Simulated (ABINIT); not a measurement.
# SnSe2 (P-3m1): G0W0 with ABINIT, start to end, part 2 of 3

How does a plane-wave GW calculation on SnSe2 (P-3m1) run from the first input to the gap?

ABINIT 10.8.3; PBE and many-body steps on it, plane waves. Known limits of the many-body steps: not at the basis limit; no spin-orbit coupling; coarse k mesh.

So far. Step 2 (Ground state): The gap is indirect, with the least direct gap 0.28 eV higher.

**3. Bands along the symmetry lines**

Level of this step: DFT, PBE, plane waves, norm-conserving pseudopotentials (ABINIT).

Levels along a band path, at the cheap level, show where the edges lie and whether the meshes to come will hold them.

run.abi reads:

```
acell 3*1.0 Angstrom
rprim 
  3.810999999987 0.000000000003 0.000000000000
  -1.905499999996 3.300422813810 0.000000000000
  0.000000000000 0.000000000000 6.136000000000
ntypat 2
znucl 50 34
natom 3
typat 1 2 2
xred 
  0.000000000000 0.000000000000 0.000000000000
  0.333333333333 0.666666666667 0.249000000000
  0.666666666667 0.333333333333 0.751000000000
pp_dirpath "pseudos"
pseudos "Sn.upf, Se.upf"
ecut 48
iscf -2
irdden 1
kptopt 0
nkpt 39
kpt 
  0.00000000 0.00000000 0.00000000
  0.12500000 0.00000000 0.00000000
  0.25000000 0.00000000 0.00000000
  0.37500000 0.00000000 0.00000000
  0.50000000 0.00000000 0.00000000
  0.45833333 0.08333333 0.00000000
  0.41666666 0.16666666 0.00000000
  0.37500000 0.25000000 0.00000000
  0.33333333 0.33333333 0.00000000
  0.25000000 0.25000000 0.00000000
  0.16666666 0.16666666 0.00000000
  0.08333333 0.08333333 0.00000000
  0.00000000 0.00000000 0.00000000
  0.00000000 0.00000000 0.12500000
  0.00000000 0.00000000 0.25000000
  0.00000000 0.00000000 0.37500000
  0.00000000 0.00000000 0.50000000
  0.12500000 0.00000000 0.50000000
  0.25000000 0.00000000 0.50000000
  0.37500000 0.00000000 0.50000000
  0.50000000 0.00000000 0.50000000
  0.45833333 0.08333333 0.50000000
  0.41666666 0.16666666 0.50000000
  0.37500000 0.25000000 0.50000000
  0.33333333 0.33333333 0.50000000
  0.25000000 0.25000000 0.50000000
  0.16666666 0.16666666 0.50000000
  0.08333333 0.08333333 0.50000000
  0.00000000 0.00000000 0.50000000
  0.50000000 0.00000000 0.50000000
  0.50000000 0.00000000 0.37500000
  0.50000000 0.00000000 0.25000000
  0.50000000 0.00000000 0.12500000
  0.50000000 -0.00000000 0.00000000
  0.33333333 0.33333333 0.50000000
  0.33333333 0.33333333 0.37500000
  0.33333333 0.33333333 0.25000000
  0.33333333 0.33333333 0.12500000
  0.33333333 0.33333333 0.00000000
istwfk *1
nband 42
nbdbuf 2
tolwfr 1e-08
nstep 40
prtwf 0
prtvol 0
indata_prefix "in"
outdata_prefix "out"
tmpdata_prefix "tmp"
```

Launch:

```sh
OMP_NUM_THREADS=1 mpirun -n 4 abinit run.abi > log
```

Numbers of over 12 decimals in the logs are rounded to 6 here.

What it wrote:

```text
.Version 10.8.3 of ABINIT. v10.8.2 released Aug 2026.

 Symmetries : space group P-3 m 1 (#164); Bravais hP (primitive hexag.)
[... echo of the input left out ...]
== DATASET  1 ==================================================================
-   mpi_nproc: 4, omp_nthreads: 1 (-1 if OMP is not activated)

--- !DatasetInfo
iteration_state: {dtset: 1, }
dimensions: {natom: 3, nkpt: 39, mband: 42, nsppol: 1, nspinor: 1, nspden: 1, mpw: 8310, }
cutoff_energies: {ecut:  48.0, pawecutdg:  -1.0, }
electrons: {nelect:   7.00000000E+01, charge:   0.00000000E+00, occopt:   1.00000000E+00, tsmear:   1.00000000E-02, }

 Real(R)+Recip(G) space primitive vectors, cartesian coordinates (Bohr,Bohr^-1):
 R(1)=  7.2017463  0.0000000  0.0000000  G(1)=  0.1388552  0.0801681  0.0000000
 R(2)= -3.6008731  6.2368952  0.0000000  G(2)=  0.0000000  0.1603362  0.0000000
 R(3)=  0.0000000  0.0000000 11.5953595  G(3)=  0.0000000  0.0000000  0.0862414
 Unit cell volume ucvol=  5.2082339E+02 bohr^3
 Angles (23,13,12)=  9.00000000E+01  9.00000000E+01  1.20000000E+02 degrees

 getcut: wavevector=  0.0000  0.0000  0.0000  ngfft=  48  48  75
         ecut(hartree)=     48.000   => boxcut(ratio)=   2.04626

--- Pseudopotential description ------------------------------------------------
- Sn Generated using ONCVPSP code by D. R. Hamann
- 50.00000  22.00000  171031                  znucl, zion, pspdat
12 -101130 2 -1 1628                          pspcod,pspxc,lmax,lloc,mmax
     nproj     2     2     2
  pspatm : epsatm=   27.31087254
         --- l  ekb(1:nproj) -->
             0    9.701792   -0.671203
             1    4.046855   -0.266328
             2   -2.346641   -0.600143
 pspatm: atomic psp has been read  and splines computed

- Se Generated using ONCVPSP code by D. R. Hamann
- 34.00000  24.00000  171031                  znucl, zion, pspdat
12 -101130 2 -1 1214                          pspcod,pspxc,lmax,lloc,mmax
     nproj     2     2     2
  pspatm : epsatm=   25.39064422
         --- l  ekb(1:nproj) -->
[...]
pspatm: atomic psp has been read  and splines computed

--------------------------------------------------------------------------------

================================================================================
 prteigrs : about to open file out_EIG
 Non-SCF case, kpt    1 (  0.00000  0.00000  0.00000), residuals and eigenvalues=
  8.42E-09  7.52E-09  4.48E-09  4.46E-09  7.81E-09  7.15E-09  1.95E-09  1.25E-09
  8.45E-09  1.50E-09  5.36E-09  1.55E-09  4.79E-09  3.70E-09  2.81E-09  4.57E-09
  1.19E-09  2.05E-09  8.40E-09  1.96E-09  2.15E-09  3.70E-09  1.58E-09  3.04E-09
[...]
6.59E-09  4.23E-06
 -7.4056E+00 -7.4056E+00 -5.1819E+00 -5.1819E+00 -5.1819E+00 -5.1819E+00
 -5.1802E+00 -5.1802E+00 -4.5436E+00 -2.9186E+00 -2.9186E+00 -2.9185E+00
 -1.5138E+00 -1.5138E+00 -1.5138E+00 -1.5138E+00 -1.5122E+00 -1.5122E+00
[...]
Non-SCF case, kpt    3 (  0.25000  0.00000  0.00000), residuals and eigenvalues=
[...]
1.15E-07  1.11E-05
[...]
Non-SCF case, kpt   38 (  0.33333  0.33333  0.12500), residuals and eigenvalues=
[...]
Non-SCF case, kpt   39 (  0.33333  0.33333  0.00000), residuals and eigenvalues=
[...]
7.1113E-02  7.1113E-02  8.4342E-02  1.5133E-01  1.5133E-01  2.5982E-01
  4.5238E-01  4.5238E-01  4.7301E-01  4.8056E-01  5.1716E-01  5.1716E-01

--- !ResultsGS
iteration_state: {dtset: 1, }
comment   : Summary of ground state results
lattice_vectors:
- [  7.2017463,   0.0000000,   0.0000000, ]
- [ -3.6008731,   6.2368952,   0.0000000, ]
- [  0.0000000,   0.0000000,  11.5953595, ]
lattice_lengths: [   7.20175,    7.20175,   11.59536, ]
lattice_angles: [ 90.000,  90.000, 120.000, ] # degrees, (23, 13, 12)
lattice_volume:   5.2082339E+02
convergence: {deltae:  0.000E+00, res2:  0.000E+00, residm:  9.974E-09, diffor:  0.000E+00, }
etotal    :  -8.98128066E+02
entropy   :   0.00000000E+00
fermie    :   2.07145495E-01
cartesian_stress_tensor: null
pressure_GPa: null
xred      :
- [  0.0000E+00,   0.0000E+00,   0.0000E+00, Sn]
- [  3.3333E-01,   6.6667E-01,   2.4900E-01, Se]
- [  6.6667E-01,   3.3333E-01,   7.5100E-01, Se]
cartesian_forces: null
force_length_stats: {min: null, max: null, mean: null, }

 Integrated electronic density in atomic spheres:
 ------------------------------------------------
 Atom  Sphere_radius  Integrated_density
[...]
================================================================================

 ----iterations are completed or convergence reached----

 Mean square residual over all n,k,spin=   44.164E-10; max=  99.737E-10
 reduced coordinates (array xred) for    3 atoms
[...]
0.333333333333      0.666666666667      0.249000000000
       0.666666666667      0.333333333333      0.751000000000

 cartesian coordinates (angstrom) at end:
    1      0.000000     0.000000     0.000000
    2     -1.67e-12     2.200282     1.527864
    3      1.905500     1.100141     4.608136
 length scales=  1.889726125908  1.889726125908  1.889726125908 bohr
              =  1.000000000000  1.000000000000  1.000000000000 angstroms
 prteigrs : about to open file out_EIG
 Eigenvalues (hartree) for nkpt=  39  k points:
 kpt#   1, nband= 42, wtk=  1.00000, kpt=  0.0000  0.0000  0.0000 (reduced coord)
[...]
kpt#   2, nband= 42, wtk=  1.00000, kpt=  0.1250  0.0000  0.0000 (reduced coord)
[...]
kpt#   3, nband= 42, wtk=  1.00000, kpt=  0.2500  0.0000  0.0000 (reduced coord)
[...]
kpt#  38, nband= 42, wtk=  1.00000, kpt=  0.3333  0.3333  0.1250 (reduced coord)
[...]
0.52289    0.52290
 kpt#  39, nband= 42, wtk=  1.00000, kpt=  0.3333  0.3333  0.0000 (reduced coord)
[...]
-0.57313   -0.57313   -0.57257   -0.22895   -0.22895   -0.06791    0.07111    0.07111
   0.08434    0.15133    0.15133    0.25982    0.45238    0.45238    0.47301    0.48056
   0.51716    0.51716

== END DATASET(S) ==============================================================
================================================================================

 -outvars: echo values of variables after computation  --------
            nband          42
             nkpt          39
          spgroup         164
 [... the other variables as echoed above ...]

 Calculation completed.
```

Run time: 70 s. Hardware: 4 MPI ranks of Arm Neoverse V1, shared host; peak memory 0.49 GiB.

Numbers from this step:

- gap: 0.7459 eV
- k of the valence top: 0.0833, 0.0833, 0
- k of the conduction bottom: 0.5, 0, 0.375
- least direct gap: 1.100 eV

The gap is 0.746 eV, −0.073 eV from the run before at this level.

The electronic bands at the labelled points (eV, zero at the top of the highest filled band):

```tsv
point	band 32	band 33	band 34	band 35	band 36	band 37	band 38	band 39
Γ	-0.73	-0.43	-0.43	-0.05	1.05	2.92	4.61	4.61
M	-2.95	-2.72	-1.24	-0.35	1.12	3.77	5.41	5.45
K	-3.75	-3.39	-1.56	-1.56	1.39	6.63	6.63	7.19
Γ	-0.73	-0.43	-0.43	-0.05	1.05	2.92	4.61	4.61
A	-0.82	-0.82	-0.28	-0.28	2.41	2.89	4.34	4.34
L	-2.55	-2.03	-0.88	-0.74	0.83	4.24	4.82	5.80
H	-4.25	-3.76	-0.41	-0.41	2.51	4.71	4.71	6.21
A	-0.82	-0.82	-0.28	-0.28	2.41	2.89	4.34	4.34
jump to L	-2.55	-2.03	-0.88	-0.74	0.83	4.24	4.82	5.80
M	-2.95	-2.72	-1.24	-0.35	1.12	3.77	5.41	5.45
jump to H	-4.25	-3.76	-0.41	-0.41	2.51	4.71	4.71	6.21
K	-3.75	-3.39	-1.56	-1.56	1.39	6.63	6.63	7.19
```

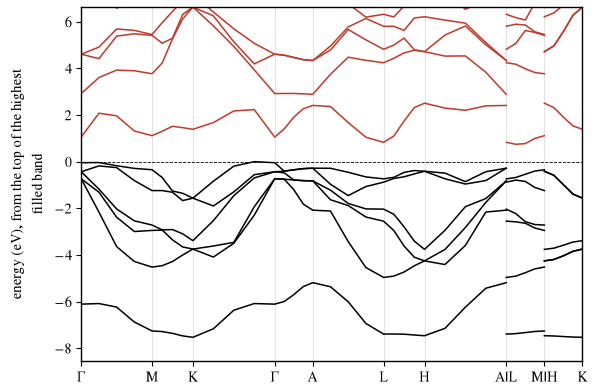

Electronic bands along the path; lines of filled and empty bands in two colours.

**4. Empty states on the mesh, 3×3×2 mesh, 136 bands**

The sums over transitions need many empty states on a uniform mesh; this step solves for them.

run.abi reads:

```
acell 3*1.0 Angstrom
rprim 
  3.810999999987 0.000000000003 0.000000000000
  -1.905499999996 3.300422813810 0.000000000000
  0.000000000000 0.000000000000 6.136000000000
ntypat 2
znucl 50 34
natom 3
typat 1 2 2
xred 
  0.000000000000 0.000000000000 0.000000000000
  0.333333333333 0.666666666667 0.249000000000
  0.666666666667 0.333333333333 0.751000000000
pp_dirpath "pseudos"
pseudos "Sn.upf, Se.upf"
ecut 48
ngkpt 3 3 2
nshiftk 1
shiftk 0 0 0
kptopt 1
chksymbreak 0
iscf -2
irdden 1
istwfk *1
nband 136
nbdbuf 12
tolwfr 1e-09
nstep 60
prtvol 0
indata_prefix "in"
outdata_prefix "out"
tmpdata_prefix "tmp"
```

What it wrote:

```text
.Version 10.8.3 of ABINIT. v10.8.2 released Aug 2026.

 Symmetries : space group P-3 m 1 (#164); Bravais hP (primitive hexag.)
[... echo of the input left out ...]
== DATASET  1 ==================================================================
-   mpi_nproc: 4, omp_nthreads: 1 (-1 if OMP is not activated)

--- !DatasetInfo
iteration_state: {dtset: 1, }
dimensions: {natom: 3, nkpt: 6, mband: 136, nsppol: 1, nspinor: 1, nspden: 1, mpw: 8305, }
cutoff_energies: {ecut:  48.0, pawecutdg:  -1.0, }
electrons: {nelect:   7.00000000E+01, charge:   0.00000000E+00, occopt:   1.00000000E+00, tsmear:   1.00000000E-02, }

 Real(R)+Recip(G) space primitive vectors, cartesian coordinates (Bohr,Bohr^-1):
 R(1)=  7.2017463  0.0000000  0.0000000  G(1)=  0.1388552  0.0801681  0.0000000
 R(2)= -3.6008731  6.2368952  0.0000000  G(2)=  0.0000000  0.1603362  0.0000000
 R(3)=  0.0000000  0.0000000 11.5953595  G(3)=  0.0000000  0.0000000  0.0862414
 Unit cell volume ucvol=  5.2082339E+02 bohr^3
 Angles (23,13,12)=  9.00000000E+01  9.00000000E+01  1.20000000E+02 degrees

 getcut: wavevector=  0.0000  0.0000  0.0000  ngfft=  48  48  75
         ecut(hartree)=     48.000   => boxcut(ratio)=   2.04626

--- Pseudopotential description ------------------------------------------------
- Sn Generated using ONCVPSP code by D. R. Hamann
- 50.00000  22.00000  171031                  znucl, zion, pspdat
12 -101130 2 -1 1628                          pspcod,pspxc,lmax,lloc,mmax
     nproj     2     2     2
  pspatm : epsatm=   27.31087254
         --- l  ekb(1:nproj) -->
             0    9.701792   -0.671203
             1    4.046855   -0.266328
             2   -2.346641   -0.600143
 pspatm: atomic psp has been read  and splines computed

- Se Generated using ONCVPSP code by D. R. Hamann
- 34.00000  24.00000  171031                  znucl, zion, pspdat
12 -101130 2 -1 1214                          pspcod,pspxc,lmax,lloc,mmax
     nproj     2     2     2
  pspatm : epsatm=   25.39064422
         --- l  ekb(1:nproj) -->
[...]
pspatm: atomic psp has been read  and splines computed

--------------------------------------------------------------------------------

================================================================================
 prteigrs : about to open file out_EIG
 Non-SCF case, kpt    1 (  0.00000  0.00000  0.00000), residuals and eigenvalues=
  2.98E-10  8.53E-10  1.81E-10  1.62E-10  1.70E-10  1.42E-10  1.49E-10  1.18E-10
  5.58E-10  7.05E-10  8.43E-10  3.23E-10  1.56E-10  1.53E-10  2.02E-10  1.23E-10
  1.83E-10  1.12E-10  1.49E-10  2.28E-10  1.31E-10  1.34E-10  2.58E-10  3.24E-10
[...]
-7.4056E+00 -7.4056E+00 -5.1819E+00 -5.1819E+00 -5.1819E+00 -5.1819E+00
 -5.1802E+00 -5.1802E+00 -4.5436E+00 -2.9186E+00 -2.9186E+00 -2.9185E+00
 -1.5138E+00 -1.5138E+00 -1.5138E+00 -1.5138E+00 -1.5122E+00 -1.5122E+00
[...]
2.1706E+00  2.1850E+00  2.2165E+00  2.2165E+00  2.2645E+00  2.2932E+00
  2.2932E+00  2.3420E+00  2.4077E+00  2.4078E+00  2.4136E+00  2.4264E+00
  2.4447E+00  2.4454E+00  2.4663E+00  2.4751E+00
 prteigrs : prtvol=0 or 1, do not print more k-points.

--- !ResultsGS
iteration_state: {dtset: 1, }
comment   : Summary of ground state results
lattice_vectors:
- [  7.2017463,   0.0000000,   0.0000000, ]
- [ -3.6008731,   6.2368952,   0.0000000, ]
- [  0.0000000,   0.0000000,  11.5953595, ]
lattice_lengths: [   7.20175,    7.20175,   11.59536, ]
lattice_angles: [ 90.000,  90.000, 120.000, ] # degrees, (23, 13, 12)
lattice_volume:   5.2082339E+02
convergence: {deltae:  0.000E+00, res2:  0.000E+00, residm:  9.913E-10, diffor:  0.000E+00, }
etotal    :  -8.98128066E+02
entropy   :   0.00000000E+00
fermie    :   2.07145495E-01
cartesian_stress_tensor: null
pressure_GPa: null
xred      :
- [  0.0000E+00,   0.0000E+00,   0.0000E+00, Sn]
- [  3.3333E-01,   6.6667E-01,   2.4900E-01, Se]
- [  6.6667E-01,   3.3333E-01,   7.5100E-01, Se]
cartesian_forces: null
force_length_stats: {min: null, max: null, mean: null, }

 Integrated electronic density in atomic spheres:
 ------------------------------------------------
 Atom  Sphere_radius  Integrated_density
[...]
================================================================================

 ----iterations are completed or convergence reached----

 Mean square residual over all n,k,spin=   40.438E-11; max=  99.131E-11
 reduced coordinates (array xred) for    3 atoms
[...]
0.333333333333      0.666666666667      0.249000000000
       0.666666666667      0.333333333333      0.751000000000

 cartesian coordinates (angstrom) at end:
    1      0.000000     0.000000     0.000000
    2     -1.67e-12     2.200282     1.527864
    3      1.905500     1.100141     4.608136
 length scales=  1.889726125908  1.889726125908  1.889726125908 bohr
              =  1.000000000000  1.000000000000  1.000000000000 angstroms
 prteigrs : about to open file out_EIG
 Eigenvalues (hartree) for nkpt=   6  k points:
 kpt#   1, nband=136, wtk=  0.05556, kpt=  0.0000  0.0000  0.0000 (reduced coord)
[...]
2.17060    2.18499    2.21652    2.21652    2.26448    2.29320    2.29320    2.34204
   2.40768    2.40775    2.41363    2.42639    2.44471    2.44539    2.46631    2.47513
 prteigrs : prtvol=0 or 1, do not print more k-points.

== END DATASET(S) ==============================================================
================================================================================

 -outvars: echo values of variables after computation  --------
            nband         136
             nkpt           6
          spgroup         164
 [... the other variables as echoed above ...]

 Calculation completed.
```

The job ended after 70 s (4 MPI ranks; peak memory 0.42 GiB).

Numbers from this step:

| Property | Result |
| --- | --- |
| gap | 1.100 eV |
| k of the valence top | 0, 0, 0 |
| k of the conduction bottom | 0, 0, 0 |
| least direct gap | 1.100 eV |
| k points computed | 6 |
| lowest point of the top converged band, above the valence top | 54.6777 eV |

On this mesh the gap is 1.100 eV. The earlier step found 0.819 eV, so this mesh misses an edge.

**5. Screening, 3×3×2 mesh, 124 bands, screening to 108.8 eV**

The RPA dielectric matrix is built and inverted for each q.

This step: RPA screening on PBE, plane waves, norm-conserving pseudopotentials.

run.abi: that of step 4 with these lines changed.

```diff
@@ -21,10 +21,11 @@
 chksymbreak 0
-iscf -2
-irdden 1
 istwfk *1
-nband 136
-nbdbuf 12
-tolwfr 1e-09
-nstep 60
-prtvol 0
+occopt 1
+irdwfk 1
+optdriver 3
+nband 124
+ecuteps 4
+inclvkb 2
+awtr 1
+symchi 1
 indata_prefix "in"
```

What it wrote:

```text
.Version 10.8.3 of ABINIT. v10.8.2 released Aug 2026.

 Symmetries : space group P-3 m 1 (#164); Bravais hP (primitive hexag.)
[... echo of the input left out ...]
== DATASET  1 ==================================================================
-   mpi_nproc: 4, omp_nthreads: 1 (-1 if OMP is not activated)

--- !DatasetInfo
iteration_state: {dtset: 1, }
dimensions: {natom: 3, nkpt: 6, mband: 124, nsppol: 1, nspinor: 1, nspden: 1, mpw: 8305, }
cutoff_energies: {ecut:  48.0, pawecutdg:  -1.0, }
electrons: {nelect:   7.00000000E+01, charge:   0.00000000E+00, occopt:   1.00000000E+00, tsmear:   1.00000000E-02, }

 SCREENING: Calculation of the susceptibility and dielectric matrices

 Based on a program developped by R.W. Godby, V. Olevano, G. Onida, and L. Reining.
 Incorporated in ABINIT by V. Olevano, G.-M. Rignanese, and M. Torrent.
.Using double precision arithmetic ; gwpc =  8

[... cell and pseudopotentials left out ...]
--------------------------------------------------------------------------------

 ==== K-mesh for the wavefunctions ====
 Number of points in the irreducible wedge :     6
[... list of points left out ...]
 Together with 12 symmetry operations and time-reversal symmetry
 yields    18 points in the full Brillouin Zone.

 ==== Q-mesh for the screening function ====
 Number of points in the irreducible wedge :     6
[... list of points left out ...]
 Together with 12 symmetry operations and time-reversal symmetry
 yields    18 points in the full Brillouin Zone.

 setmesh: FFT mesh size selected  =    25x   25x   48
          total number of points  =        30000

 vcoul_init : cutoff-mode = AUXILIARY_FUNCTION
 q-points for optical limit:   1
     1)      0.000010    0.000020    0.000030

- screening: taking advantage of time-reversal symmetry
- Maximum band index for partially occupied states nbvw = 35
- Remaining bands to be divided among processors   nbcw = 89
- Number of bands treated by each node ~22

 Number of electrons calculated from density =   70.0000; Expected =   70.0000
 average of density, n =  0.134403
 r_s =    1.2111
 omega_plasma =   35.3638 [eV]

 calculating chi0 at frequencies [eV] :
  1    0.000000E+00    0.000000E+00
  2    0.000000E+00    3.536384E+01

--------------------------------------------------------------------------------
  q-point number  1        q = ( 0.000000, 0.000000, 0.000000) [r.l.u.]
--------------------------------------------------------------------------------
[... chi0 elements left out ...]
 For q-point:  0.000010 0.000020 0.000030
  dielectric constant =  19.5204
  dielectric constant without local fields =  22.2683

  Average fulfillment of the sum rule on Im[epsilon] for q-point    1 :     35.10  [%]
[... wings left out ...]
  q-point number  2        q = ( 0.333333, 0.000000, 0.000000) [r.l.u.]
--------------------------------------------------------------------------------
[... chi0 elements left out ...]
  Average fulfillment of the sum rule on Im[epsilon] for q-point    2 :     37.88  [%]

 [... 4 further q-points ...]
```

It took 45 s on 4 MPI ranks; peak memory 1.2 GiB.

Numbers from this step:

```yaml
eps_infinity_with_local_fields_on_this_mesh_along_the_program_s_q_direction: 19.52
the_same_without_local_fields: 22.27
plasma_frequency: 35.36 eV
plane_waves_in_the_screening_matrix: 197
```

Local fields lower ε∞ by 12 %. On a Γ-centred mesh this coarse the value itself is usually too large, while a short band sum pulls it down.

(Continued in part 3 of 3.)

[Paths, hosts, dates, memory and timing lines, banners, echoed tables and standing remarks are left out of the program output.]

[Logs are printed without paths, hosts, clocks, repeated set-up lines and the standing remarks that a program may print on its own settings, such as how far it seeks lower states.]

[Runs of the session that timed out or met a known fault of the program may be left out.]

[Hosts, paths, dates, database ids (printed as entryN), source tags and the programs' standing remarks are cut or masked in the printed files.]

[G0W0 gaps are taken among the corrected bands and points alone; a level outside them can change the order at an edge.]

[Where the unnamed code stands beside ABINIT at settings called matched, ABINIT's density can come from a denser mesh and the files from another edition; pairs whose starting gaps differed by over 0.03 eV were left out, so agreement reads better than it is.]
